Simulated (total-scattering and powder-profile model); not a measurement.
# Pb₃SO₆: the same powder, randomly packed and textured

Pb₃SO₆, monoclinic, space group P2₁/m (No. 11), with a = 7.182 Å, b = 5.785 Å, c = 8.053 Å and β = 102.4°. The lines were simulated for Cu Kα₁ and Kα₂ radiation, once for crystallites that point in all directions alike and once for a sample with a preferred orientation. Lines that stand closer than their width are drawn as one, and each pattern is scaled to its own strongest.

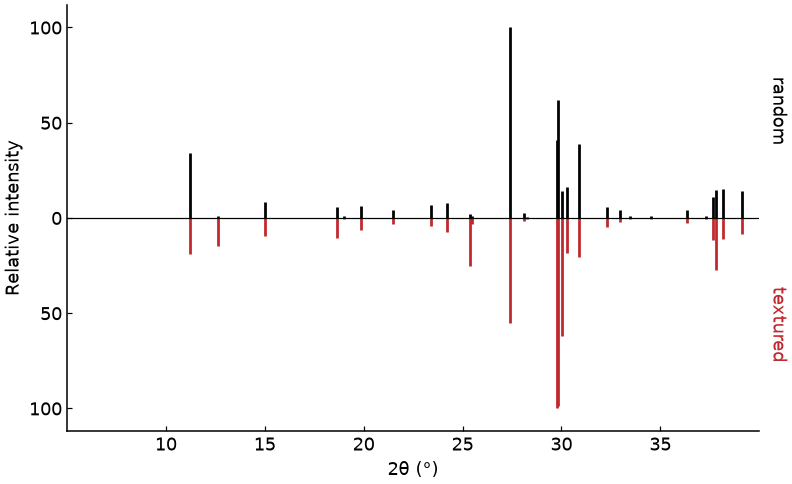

The clearest sign is the peak at 29.8°, (210): 41 % of the strongest in the random powder, 100 % in the textured one. The texture follows the March–Dollase function with parameter 0.5, under 1: crystallites lie mostly with (100) planes parallel to the sample's surface, as plates do, and reflections of planes near to them gain. All lines stay in place. Only the intensities mislead, for instance when they are used to find atomic positions or phase fractions.
